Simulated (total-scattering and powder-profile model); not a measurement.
# Distances between atoms in BaMnO₃: the function G(r)

BaMnO₃, hexagonal, space group P6₃mc (No. 186); a = 5.721 Å and c = 4.882 Å (computed by DFT). Total scattering of X-rays by this structure would give the G(r) below, computed and cut at Q = 22 Å⁻¹.

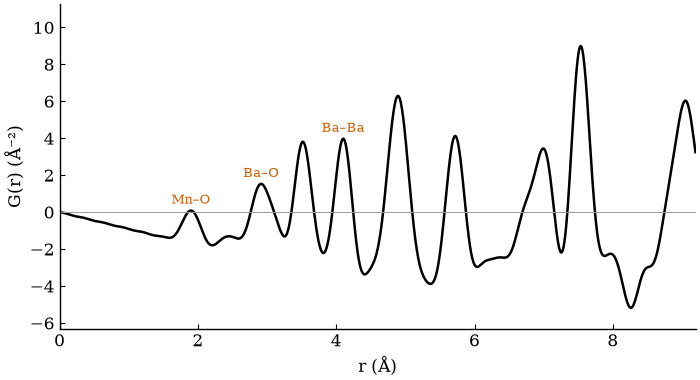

Mn–O pairs make the first peak, at 1.90 Å. In the structure Mn has six O neighbours at 1.91 Å. Next come Mn–Mn pairs at 2.44 Å and O–O pairs at 2.54 Å. With X-rays a pair counts by the product of its electrons: Ba–Ba weighs 49 times as much as O–O. Below the first distance there are no pairs, so G(r) falls along −4πρ₀r, here with ρ₀ = 0.072 atoms/Å³; the ripples on that line and between the peaks come from the cut at Q = 22 Å⁻¹.
